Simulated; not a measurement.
# V3S4: one candidate structure

Where does V3S4 go from the start given, structure reported for this formula (C2/m, No. 12)?

Computed with an electronic-structure code (DFT PBE, scalar-relativistic, plane waves, PAW, unless a step's input says otherwise).

## Step 1: The starting structure

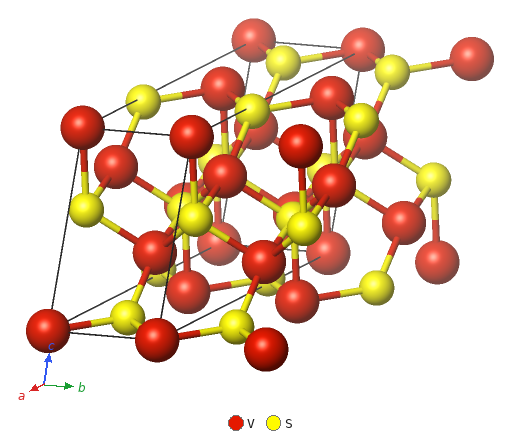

The starting structure, seen slightly off an axis (vanadium red, sulfur yellow). 1×2×1 cells are drawn. Atoms on the faces are drawn again on the opposite ones. The cell drawn here is the conventional one.

Structure file:

```cif
data_structure
_symmetry_space_group_name_H-M 'C2/m'
_symmetry_Int_Tables_number 12
_cell_length_a 12.5990
_cell_length_b 3.2820
_cell_length_c 5.8670
_cell_angle_alpha 90.000
_cell_angle_beta 115.660
_cell_angle_gamma 90.000
_cell_volume 218.67
loop_
_atom_site_label
_atom_site_type_symbol
_atom_site_symmetry_multiplicity
_atom_site_Wyckoff_symbol
_atom_site_fract_x
_atom_site_fract_y
_atom_site_fract_z
_atom_site_occupancy
V1 V 4 i 0.24400 0.50000 0.69700 1
V2 V 2 a 0.00000 0.00000 0.00000 1
S1 S 4 i 0.11300 0.00000 0.45300 1
S2 S 4 i 0.14000 0.50000 0.97200 1
```

## Step 2: Probe: one point at the start

input.yaml reads:

```yaml
crystal:
  lattice:
    - [6.2995, -1.641, 0.0]
    - [6.2995, 1.641, 0.0]
    - [-2.54059, 0.0, 5.28839]
  atoms:
    - { symbol: V, position: [0.744, 0.744, 0.697], spin: 2.0 }
    - { symbol: V, position: [0.256, 0.256, 0.303], spin: 2.0 }
    - { symbol: V, position: [0.0, 0.0, 0.0], spin: 2.0 }
    - { symbol: S, position: [0.113, 0.113, 0.453] }
    - { symbol: S, position: [0.887, 0.887, 0.547] }
    - { symbol: S, position: [0.64, 0.64, 0.972] }
    - { symbol: S, position: [0.36, 0.36, 0.028] }
basis:
  ecutwfc: 420
kpoints:
  mp_grid: { grid: [6, 6, 4] }
hamiltonian:
  xc: pbe
scf:
  occupations: { method: gaussian, width: 0.1 }
  lower_state_search: "off"
output:
  forces: true
  stress: true
  eigenvalues: true
  populations: true
magnetization:
  spin_polarized: true
```

Run with:

```
dft run input.yaml --threads 4 --pin off --max-ram 10240MiB --backend cpu --events-out ev --progress --plain --runs-dir out
```

The log of the run (excerpt; [...] marks lines left out):

```text
[...]
SCF converged after 23 iterations
Magnetization: 2.1923 μB (32.5962 up, 30.4038 down)
Absolute magnetization: 2.4738 μB (∫|ρ↑−ρ↓|, with the PAW one-centre terms)
Spin contamination: 0.1018 ħ² per cell (⟨S²⟩ above its minimum at these occupations)
[...]
Free energy (F): -12352.462820 eV
[...]
E sigma→0 (E₀):  -12352.453206 eV
Entropy (-TS):   -0.019228 eV (-2.747 meV/atom)
Fermi energy:    11.672915 eV
[...]
--- Forces (eV/Å), atoms counted from 1 ---
  atom   1  V      0.19441706     0.00000000    -0.73671844
  atom   2  V     -0.19441706    -0.00000000     0.73671844
  atom   3  V      0.00000000     0.00000000    -0.00000000
  atom   4  S      0.06670827     0.00000000    -0.15855869
  atom   5  S     -0.06670827    -0.00000000     0.15855869
  atom   6  S     -0.37452193    -0.00000000     0.26469270
  atom   7  S      0.37452193     0.00000000    -0.26469270
[...]
--- Stress (GPa, compression-positive) ---
       -0.266196       0.000000      -0.053097
        0.000000      -2.642316      -0.000000
       -0.053080      -0.000000      -1.246768
  P = ⅓ Tr σ = -1.3851 GPa (-13.851 kbar)
--- Band table (eV; the first three rows and the last of 94) ---
[...]
--- Löwdin populations: 7 sites ---
  site symbol       q [e]    m [muB]
     0      V     12.4480     0.1728
     1      V     12.4480     0.1728
     2      V     12.3356     1.9475
     3      S      6.2539    -0.0318
     4      S      6.2539    -0.0318
     5      S      6.3629    -0.0453
     6      S      6.3629    -0.0453
  spilling = 0.008488 (of n_electrons = 63.000000)
```

Run time: 29 s. Hardware: 4 threads of Intel Xeon Platinum 8259CL at 2.50GHz (Skylake/Cascade Lake), shared host; peak memory 0.73 GiB.

Per atom:

| atom | moment in the atom's sphere (μB) | Löwdin electrons |
| --- | --- | --- |
| V1 | 0.14 | 12.45 |
| V2 | 0.14 | 12.45 |
| V3 | 1.55 | 12.34 |
| S4 | -0.02 | 6.25 |
| S5 | -0.02 | 6.25 |
| S6 | -0.02 | 6.36 |
| S7 | -0.02 | 6.36 |

The Löwdin counts miss 0.53 of the 63 electrons, which the atomic orbitals do not span, so they are no charges.

Read-out: pressure -1.4 GPa, largest force 0.76 eV/Å, gap on this mesh none (metal). With stress or forces this large, a rough relaxation on a coarse mesh goes ahead of the careful one.

## Step 3: Rough relaxation on the coarse mesh

input.yaml: that of step 2 with these lines changed.

```diff
@@ -6,5 +6,5 @@
   atoms:
-    - { symbol: V, position: [0.744, 0.744, 0.697], spin: 2.0 }
-    - { symbol: V, position: [0.256, 0.256, 0.303], spin: 2.0 }
-    - { symbol: V, position: [0.0, 0.0, 0.0], spin: 2.0 }
+    - { symbol: V, position: [0.744, 0.744, 0.697], spin: 0.15 }
+    - { symbol: V, position: [0.256, 0.256, 0.303], spin: 0.15 }
+    - { symbol: V, position: [0.0, 0.0, 0.0], spin: 1.71 }
     - { symbol: S, position: [0.113, 0.113, 0.453] }
@@ -29 +29,6 @@
   spin_polarized: true
+relax:
+  adjacent_minimum: "off"
+  f_tol: 0.04
+  max_steps: 70
+  cell: { stress_tol: 0.4 }
```

Run with:

```
dft run input.yaml --threads 4 --pin off --max-ram 10240MiB --backend cpu --events-out ev --progress --plain --runs-dir out
```

The log of the run:

```text
Warning: RAYON_NUM_THREADS=4 ignored (pool sized by the plan → 4); use --threads N
Engine: dft, x86_64-unknown-linux-gnu
Pseudopotentials: kind: paw
Pseudopotential: V, paw, valence charge 13, recommended cutoff 420 eV (normal), V.paw
Pseudopotential: S, paw, valence charge 6, recommended cutoff 420 eV (normal), S.paw
Functional definition: PBE
  parameter kappa = 0.804
  parameter beta = 0.06672455060314922
  exchange = pbe_x(kappa = kappa, mu = beta*pi^2/3)
  correlation = pbe_c(beta = beta)
Crystal: 7 atoms, lattice volume = 109.337 Å³
Basis set: ecut = 420 eV, 2135 PW (Γ), exchange–correlation on 90×90×80 points (8 copies of the dense FFT grid, shifted against one another)
Bands: 40, of which v1, the nominal top of the filled ones, is band 32 counted from 1 (31 counted from 0)
Symmetry: 4 space group operations
Space group: C2/m (ITA 12), of the structure as read, at distance tolerance 4.8e-5 Å
Magnetic group: BNS 12.58 (UNI 65), of the structure as read, at distance tolerance 4.8e-5 Å
k-points: 47 of 144
Non-local potential: V, projectors of the file, l = 0: 3, l = 1: 2, l = 2: 3, l = 3: 1
Non-local potential: S, projectors of the file, l = 0: 2, l = 1: 2, l = 2: 2
PAW form: soft (Blöchl's): semilocal exchange-correlation on the pseudo side does not see the compensation charge
PAW one-centre angular grid: V, 590 points (default); XC on 64 Gauss nodes
PAW one-centre angular grid: S, 110 points (default); XC on 64 Gauss nodes
Initial density: superposition of atomic densities (chi_scale 0.1, normalization cell, long waves kept (reshape's long-wave potential 0.04 eV rms))
Starting moments: Σ|m| = 2.01 μB on 3 of 7 sites
Initial wavefunctions: pseudopotential atomic-orbital guess
Functional: x = pbe(κ = 0.804, μ = 0.2195149727645171), c = pbe(β = 0.06672455060314922)
SCF iter   1: F=—  HF=-12356.405787 eV  |F-HF|=—  |Δ(HF+E_count)|=         —  Δρ=5.98e-2 (↑5.98e-2 ↓5.79e-2)  dr2=3.26e1  dr2_m=1.12e-1  M=1.929 μB ∫|m|=2.267 μB  β_m=1.00  ethr=3.10e-3  ⟨swp⟩=6.0  Hψ=14150  notcnv=0
preconditioner: auto → Kerker (q_TF=auto, 2.489 Å⁻¹)  [metal: Δε(μ)=0.012 eV  Ē_g=6.080 eV  σ=0.100 eV  W_gap=0.07  n_scr=34 (ndim 8)  ℏωp=22.2 eV  f_vac=0.000  D(μ)=4.54/eV (n_scr^D=38)]
spin=Collinear: Kerker preconditioning applied to the charge; magnetization (m = ρ↑ − ρ↓) channel mixes plain (no charge-response kernel on spin).
SCF iter   2: F=—  HF=-12353.783566 eV  |F-HF|=—  |Δ(HF+E_count)|=    2.62e0  Δρ=3.62e-2 (↑3.62e-2 ↓2.38e-2)  dr2=6.78e0  dr2_m=9.31e-2  M=2.284 μB ∫|m|=2.525 μB  β_m=0.30  ethr=3.10e-3  ⟨swp⟩=3.0  Hψ=8316  notcnv=0  defer=124
SCF iter   3: F=—  HF=-12353.346397 eV  |F-HF|=—  |Δ(HF+E_count)|=   4.37e-1  Δρ=3.13e-2 (↑3.13e-2 ↓1.97e-2)  dr2=7.25e0  dr2_m=8.62e-2  M=1.812 μB ∫|m|=2.112 μB  β_m=0.30  ethr=3.10e-3  ⟨swp⟩=2.9  Hψ=6526  notcnv=0  defer=153
SCF iter   4: F=—  HF=-12352.871570 eV  |F-HF|=—  |Δ(HF+E_count)|=   4.75e-1  Δρ=1.35e-2 (↑1.35e-2 ↓1.10e-2)  dr2=1.71e0  dr2_m=1.57e-2  M=2.133 μB ∫|m|=2.377 μB  β_m=0.30  ethr=3.10e-3  ⟨swp⟩=2.7  Hψ=4867  notcnv=0  defer=154
SCF iter   5: F=—  HF=-12352.469003 eV  |F-HF|=—  |Δ(HF+E_count)|=   4.03e-1  Δρ=7.57e-3 (↑7.57e-3 ↓5.61e-3)  dr2=1.88e-1  dr2_m=1.09e-2  M=2.157 μB ∫|m|=2.392 μB  β_m=0.30  ethr=2.71e-3  ⟨swp⟩=2.2  Hψ=6399  notcnv=0  defer=130
SCF iter   6: F=—  HF=-12352.451790 eV  |F-HF|=—  |Δ(HF+E_count)|=   1.72e-2  Δρ=4.31e-3 (↑4.31e-3 ↓3.91e-3)  dr2=9.98e-2  dr2_m=2.89e-3  M=2.107 μB ∫|m|=2.349 μB  β_m=0.30  ethr=2.98e-4  ⟨swp⟩=2.4  Hψ=5428  notcnv=0  defer=132
SCF iter   7: F=—  HF=-12352.452263 eV  |F-HF|=—  |Δ(HF+E_count)|=   4.73e-4  Δρ=2.29e-3 (↑1.83e-3 ↓2.29e-3)  dr2=1.09e-2  dr2_m=2.20e-3  M=2.124 μB ∫|m|=2.368 μB  β_m=0.30  ethr=1.58e-4  ⟨swp⟩=2.9  Hψ=5948  notcnv=0  defer=131
SCF iter   8: F=—  HF=-12352.457267 eV  |F-HF|=—  |Δ(HF+E_count)|=   5.00e-3  Δρ=2.07e-3 (↑2.07e-3 ↓1.47e-3)  dr2=6.69e-3  dr2_m=2.14e-3  M=2.141 μB ∫|m|=2.387 μB  β_m=0.30  ethr=1.73e-5  ⟨swp⟩=2.1  Hψ=5600  notcnv=0  defer=131
SCF iter   9: F=—  HF=-12352.459407 eV  |F-HF|=—  |Δ(HF+E_count)|=   2.14e-3  Δρ=1.28e-3 (↑1.28e-3 ↓1.01e-3)  dr2=7.15e-4  dr2_m=1.15e-3  M=2.143 μB ∫|m|=2.390 μB  β_m=0.30  ethr=1.06e-5  ⟨swp⟩=2.0  Hψ=4844  notcnv=0  defer=130
SCF iter  10: F=—  HF=-12352.460596 eV  |F-HF|=—  |Δ(HF+E_count)|=   1.19e-3  Δρ=9.64e-4 (↑9.64e-4 ↓8.10e-4)  dr2=3.12e-4  dr2_m=7.13e-4  M=2.146 μB ∫|m|=2.395 μB  β_m=0.30  ethr=1.14e-6  ⟨swp⟩=2.0  Hψ=5007  notcnv=0  defer=130
Mixer restart at iter 10: flushing history
spin-set hold released at iteration 10 (site moments contracting): the magnetisation degrees of freedom join the quasi-Newton model from the next iteration; the mixer history was flushed
SCF iter  11: F=—  HF=-12352.461325 eV  |F-HF|=—  |Δ(HF+E_count)|=   7.29e-4  Δρ=7.89e-4 (↑7.89e-4 ↓6.50e-4)  dr2=2.06e-4  dr2_m=4.76e-4  M=2.149 μB ∫|m|=2.400 μB  β_m=0.61  ethr=4.96e-7  ⟨swp⟩=2.3  Hψ=5505  notcnv=0  defer=130
SCF iter  12: F=—  HF=-12352.462591 eV  |F-HF|=—  |Δ(HF+E_count)|=   1.27e-3  Δρ=2.44e-4 (↑2.44e-4 ↓2.29e-4)  dr2=1.51e-4  dr2_m=3.73e-5  M=2.161 μB ∫|m|=2.419 μB  β_m=0.77  ethr=3.27e-7  ⟨swp⟩=2.0  Hψ=6687  notcnv=0  defer=130
SCF iter  13: F=—  HF=-12352.462683 eV  |F-HF|=—  |Δ(HF+E_count)|=   9.22e-5  Δρ=4.23e-4 (↑4.23e-4 ↓2.35e-4)  dr2=5.33e-4  dr2_m=4.45e-5  M=2.168 μB ∫|m|=2.427 μB  β_m=0.75  ethr=2.40e-7  ⟨swp⟩=2.0  Hψ=6071  notcnv=0  defer=130  recentre
SCF iter  14: F=—  HF=-12352.462717 eV  |F-HF|=—  |Δ(HF+E_count)|=   3.37e-5  Δρ=2.22e-4 (↑2.22e-4 ↓1.09e-4)  dr2=9.38e-5  dr2_m=1.76e-5  M=2.170 μB ∫|m|=2.432 μB  β_m=0.88  ethr=2.40e-7  ⟨swp⟩=2.3  Hψ=5868  notcnv=0  defer=130
SCF iter  15: F=—  HF=-12352.462799 eV  |F-HF|=—  |Δ(HF+E_count)|=   8.20e-5  Δρ=1.35e-4 (↑1.00e-4 ↓1.35e-4)  dr2=2.74e-5  dr2_m=8.19e-6  M=2.177 μB ∫|m|=2.440 μB  β_m=0.94  ethr=1.49e-7  ⟨swp⟩=2.0  Hψ=6263  notcnv=0  defer=130
SCF iter  16: F=—  HF=-12352.462813 eV  |F-HF|=—  |Δ(HF+E_count)|=   1.44e-5  Δρ=8.12e-5 (↑8.12e-5 ↓5.77e-5)  dr2=1.67e-6  dr2_m=4.32e-6  M=2.183 μB ∫|m|=2.447 μB  β_m=0.97  ethr=4.34e-8  ⟨swp⟩=2.0  Hψ=6577  notcnv=0  defer=130
SCF iter  17: F=—  HF=-12352.462819 eV  |F-HF|=—  |Δ(HF+E_count)|=   6.26e-6  Δρ=4.03e-5 (↑4.03e-5 ↓2.59e-5)  dr2=1.37e-6  dr2_m=7.74e-7  M=2.189 μB ∫|m|=2.453 μB  β_m=0.98  ethr=2.64e-9  ⟨swp⟩=2.9  Hψ=6935  notcnv=0  defer=130
SCF iter  18: F=—  HF=-12352.462820 eV  |F-HF|=—  |Δ(HF+E_count)|=   6.68e-7  Δρ=2.41e-5 (↑2.41e-5 ↓1.35e-5)  dr2=5.01e-7  dr2_m=2.77e-7  M=2.190 μB ∫|m|=2.454 μB  β_m=0.99  ethr=2.18e-9  ⟨swp⟩=2.1  Hψ=5871  notcnv=0  defer=130
SCF iter  19: F=—  HF=-12352.462820 eV  |F-HF|=—  |Δ(HF+E_count)|=   3.21e-7  Δρ=9.64e-6 (↑9.64e-6 ↓5.25e-6)  dr2=1.05e-7  dr2_m=3.83e-8  M=2.192 μB ∫|m|=2.456 μB  β_m=1.00  ethr=7.95e-10  ⟨swp⟩=2.1  Hψ=6519  notcnv=0  defer=130
iter 20 did not close the SCF: its close was put off for a magnetic moment that had not settled (scf_convergence_deferred on its scf_iter line)
SCF iter  20: F=-12352.462820 eV  HF=-12352.462820 eV  |F-HF|=6.66e-8  |Δ(HF+E_count)|=   7.92e-8  Δρ=4.96e-6 (↑4.02e-6 ↓4.96e-6)  dr2=8.07e-8  dr2_m=8.97e-9  M=2.192 μB ∫|m|=2.456 μB  β_m=1.00  ethr=1.59e-10  ⟨swp⟩=10.6  Hψ=13408  notcnv=0
SCF iter  21: F=—  HF=-12352.462820 eV  |F-HF|=—  |Δ(HF+E_count)|=   2.90e-8  Δρ=8.36e-6 (↑8.36e-6 ↓3.17e-6)  dr2=2.45e-7  dr2_m=7.27e-9  M=2.192 μB ∫|m|=2.456 μB  β_m=0.75  ethr=1.28e-10  ⟨swp⟩=2.1  Hψ=6307  notcnv=0  recentre
SCF iter  22: F=-12352.462820 eV  HF=-12352.462820 eV  |F-HF|=8.04e-9  |Δ(HF+E_count)|=   1.43e-8  Δρ=1.68e-6 (↑1.68e-6 ↓1.67e-6)  dr2=1.04e-8  dr2_m=1.44e-9  M=2.192 μB ∫|m|=2.456 μB  ethr=1.28e-10  ⟨swp⟩=1.9  Hψ=10812  notcnv=0
SCF 1 converged in 22 iterations: F = -12352.462820 eV  dr2 = 1.04e-8
relax step   1: F+E_penalty+E_count = -12352.46282030 eV  Δ(F+E_penalty+E_count) = +0.000e0 eV  max|allowed force component| = 7.367e-1 eV/Å  Δτ_max = 0.0000 Å  P = -1.385 GPa  Ω = 109.337 Å³  (22 SCF iters, dr2 threshold 1.00e-7 eV, accepted)
[... 23 lines left out ...]
relax step   2: F+E_penalty+E_count = -12352.54524076 eV  Δ(F+E_penalty+E_count) = -8.242e-2 eV  max|allowed force component| = 3.534e-1 eV/Å  Δτ_max = 0.0609 Å  P = -0.253 GPa  Ω = 108.223 Å³  energy of the carried Pulay correction = +2.505e-4 eV  (12 SCF iters, dr2 threshold 7.00e-7 eV, accepted)
[... 18 lines left out ...]
relax step   3: F+E_penalty+E_count = -12352.56146801 eV  Δ(F+E_penalty+E_count) = -1.623e-2 eV  max|allowed force component| = 7.722e-2 eV/Å  Δτ_max = 0.0307 Å  P = +0.371 GPa  Ω = 107.898 Å³  energy of the carried Pulay correction = +3.240e-4 eV  (10 SCF iters, dr2 threshold 7.00e-7 eV, accepted)
[... 13 lines left out ...]
relax step   4: F+E_penalty+E_count = -12352.56309797 eV  Δ(F+E_penalty+E_count) = -1.630e-3 eV  max|allowed force component| = 1.815e-2 eV/Å  Δτ_max = 0.0091 Å  P = -0.062 GPa  Ω = 108.451 Å³  energy of the carried Pulay correction = +1.991e-4 eV  (7 SCF iters, dr2 threshold 7.00e-7 eV, accepted)
[... 11 lines left out ...]
relax step   5: F+E_penalty+E_count = -12352.56291920 eV  Δ(F+E_penalty+E_count) = +1.788e-4 eV  max|allowed force component| = 1.814e-2 eV/Å  Δτ_max = 0.0000 Å  P = -0.062 GPa  Ω = 108.451 Å³  stress off target by 1.11e-1 GPa  SCF on the basis re-selected at this cell (its energy is not comparable with the rows above)  (6 SCF iters)
basis re-selected at this cell: Δ(F+E_penalty+E_count) = +1.788e-4 eV, ΔP = -0.001 GPa vs the last step (what re-selecting the basis moved, of the pressure what is left beyond the Pulay correction that the steps carried, after the strain that the cell walked since its last selection, with what the two solves' SCF thresholds leave and, on support functions, any second-order correction that the steps lacked; it is no measure of the basis error at this ecutwfc). This SCF's stress stands 1.11e-1 GPa from its target on what of the cell is left free (relax.cell.stress_tol is 4.00e-1 GPa) and its largest allowed force component is 1.81e-2 eV/Å (relax.f_tol is 4.00e-2 eV/Å): within both
SCF converged after 6 iterations
Magnetization: 1.9838 μB (32.4919 up, 30.5081 down)
Absolute magnetization: 2.2761 μB (∫|ρ↑−ρ↓|, with the PAW one-centre terms)
Spin contamination: 0.0914 ħ² per cell (⟨S²⟩ above its minimum at these occupations)
Per-site moments (μB) at R_I (Å): [(0.06291843041282813, 0.9503259255632672), (0.06291843041282827, 0.9503259255632687), (1.505044040751876, 0.9854958729429869), (-0.014368242941887547, 0.9503259255632687), (-0.014368242941887523, 0.9503259255632672), (-0.01773527655905968, 1.0073368928158257), (-0.017735276559059966, 1.0073368928158257)]
Free energy (F): -12352.562919 eV
Harris-Foulkes:  -12352.562919 eV  (|F-HF|=2.07e-9)
Internal energy: -12352.554233 eV  (E = F + TS)
E sigma→0 (E₀):  -12352.558576 eV
Entropy (-TS):   -0.008686 eV (-1.241 meV/atom)
Fermi energy:    11.765045 eV
--- Per-component energies (eV) ---
  E_band       = -552.816144
  E_kinetic    = 1443.124222
  E_local      = -4538.176066  (includes V_loc(G=0)·N_el)
  E_nonlocal   = -22.230636
  E_hartree    = 2014.998659
  E_xc         = -782.734057
  E_vxc        = -850.062978  (∫ρ·V_xc dr)
  E_paw        = -5741.256736  (= ΣΔE_a)
  E_vpaw       = -615.469322  (= ΣTr[D̂ρ^β])
  E_aug_tail   = 0.000803  (compensation charges beyond the density's cutoff)
  E_ewald      = -4726.280422
  E_smearing   = -0.008686  (= −TS)
  E_closure    = -0.000000  (closes the sum)
  Σ components = -12352.562919   (vs F -12352.562919, Δ=0.00e0)
--- Forces (eV/Å), atoms counted from 1 ---
  atom   1  V      0.00620415     0.00000000    -0.01514615
  atom   2  V     -0.00620415     0.00000000     0.01514615
  atom   3  V     -0.00000000     0.00000000     0.00000000
  atom   4  S     -0.00426220     0.00000000     0.01814305
  atom   5  S      0.00426220     0.00000000    -0.01814305
  atom   6  S      0.01496789     0.00000000     0.01023989
  atom   7  S     -0.01496789     0.00000000    -0.01023989
  max |Σ_I F_I| component: 3.47e-18 eV/Å
--- Stress (GPa, compression-positive) ---
       -0.072144       0.000000       0.052400
        0.000000      -0.074491      -0.000000
        0.052402      -0.000000      -0.039957
  P = ⅓ Tr σ = -0.0622 GPa (-0.622 kbar)
--- Band table (eV; the first three rows and the last of 94) ---
  k-point 0 ↑: bands = ["-53.4331", "-52.8071", "-52.7616", "-27.3059", "-27.3055", "-27.2812", "-26.8422", "-26.7195", "-26.7149", "-26.6147", "-26.5257", "-26.4582", "-3.5096", "-1.6796", "-1.6171", "-1.4223", "4.5565", "5.0273", "5.3966", "7.4179", "7.7776", "8.0737", "8.2058", "8.8272", "9.0151", "9.9584", "9.9995", "10.4237", "10.6989", "10.7479", "10.8925", "11.0674", "11.3589", "11.7439", "12.5984", "12.8642", "12.9304", "13.1191", "13.3912", "14.1782"]
[... 3 lines left out ...]
--- Relaxed structure (4 steps of the walk, 4 accepted, 1 SCFs on fresh bases) ---
  F+E_penalty+E_count = -12352.56291920 eV   max|allowed force component| = 1.814e-2 eV/Å   (the final SCF, on the basis selected at the relaxed cell)
  cell:  # Å, volume = 108.4506 Å³
    - [6.308124011278555, -1.6234412558626234, 0.016686118027433503]
    - [6.308124011278555, 1.6234412558626234, 0.016686118027433503]
    - [-2.530060176537675, 2.0281579362815363e-20, 5.288298659886739]
  atoms:
    - { symbol: V, position: [0.7419503199484672, 0.7419503199484672, 0.6814252897533724] }
    - { symbol: V, position: [0.258049680051533, 0.258049680051533, 0.31857471024662753] }
    - { symbol: V, position: [-4.724732805729668e-21, -4.724732805729702e-21, -2.3430348312554235e-20] }
    - { symbol: S, position: [0.10972158845063387, 0.10972158845063387, 0.44860930622742756] }
    - { symbol: S, position: [0.8902784115493662, 0.8902784115493662, 0.5513906937725725] }
    - { symbol: S, position: [0.6404294520048563, 0.6404294520048563, 0.9802946691145374] }
    - { symbol: S, position: [0.35957054799514354, 0.35957054799514354, 0.019705330885462533] }
--- Löwdin populations: 7 sites ---
  site symbol       q [e]    m [muB]
     0      V     12.4550     0.0839
     1      V     12.4550     0.0839
     2      V     12.3373     1.9022
     3      S      6.2334    -0.0279
     4      S      6.2334    -0.0279
     5      S      6.3755    -0.0411
     6      S      6.3755    -0.0411
  spilling = 0.008492 (of n_electrons = 63.000000)
```

It took 80 s on 4 threads of Intel Xeon Platinum 8259CL at 2.50GHz (Skylake/Cascade Lake), shared host; peak memory 0.77 GiB.

The steps of the relaxation:

| step | energy from step 1 (eV/cell) | largest force component (eV/Å) | pressure (GPa) | volume (Å³) |
| --- | --- | --- | --- | --- |
| 1 | 0.0000 | 0.7367 | -1.39 | 109.34 |
| 2 | -0.0824 | 0.3534 | -0.25 | 108.22 |
| 3 | -0.0986 | 0.0772 | 0.37 | 107.90 |
| 4 | -0.1003 | 0.0181 | -0.06 | 108.45 |
| 5 | -0.1001 | 0.0181 | -0.06 | 108.45 |

Step 1 is the start. Step 5 repeats the geometry before it on a plane-wave basis chosen anew for that cell, so its energy need not be comparable with the rows above.

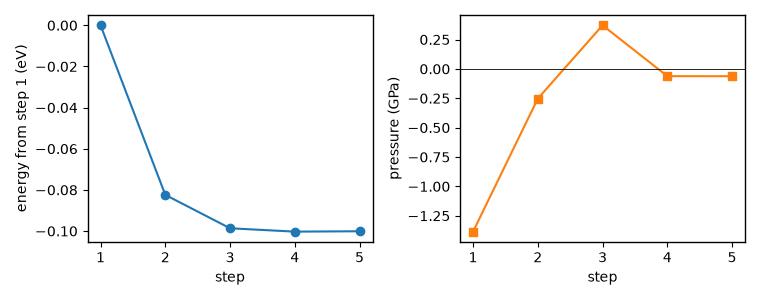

Energy and pressure along the relaxation.

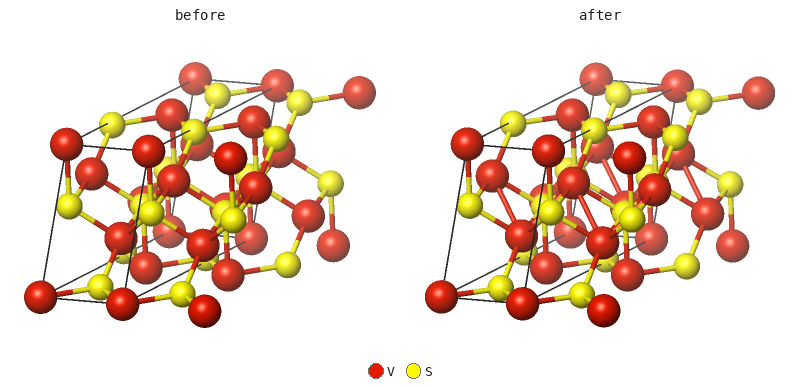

Before and after, at one scale.

Lengths and angles in the start's conventional setting:

|  | before | after | change |
| --- | --- | --- | --- |
| a (Å) | 12.599 | 12.616 | +0.1 % |
| b (Å) | 3.282 | 3.247 | -1.1 % |
| c (Å) | 5.867 | 5.862 | -0.1 % |
| β (°) | 115.66 | 115.42 | -0.2 % |
| volume (Å³/atom) | 15.62 | 15.49 | -0.8 % |
| shortest distance (Å) | 2.322 | 2.304 | -0.8 % |
| space group (0.01 Å) | C2/m | C2/m | same |

The run keeps the 4 symmetry operations of the start, so it could not have lowered the symmetry.

By site:

| atom | moment in the atom's sphere (μB) | Löwdin electrons |
| --- | --- | --- |
| V1 | 0.06 | 12.46 |
| V2 | 0.06 | 12.46 |
| V3 | 1.51 | 12.34 |
| S4 | -0.01 | 6.23 |
| S5 | -0.01 | 6.23 |
| S6 | -0.02 | 6.38 |
| S7 | -0.02 | 6.38 |

The Löwdin counts miss 0.54 of the 63 electrons, which the atomic orbitals do not span, so they are no charges.

[end of part 1 of 2]
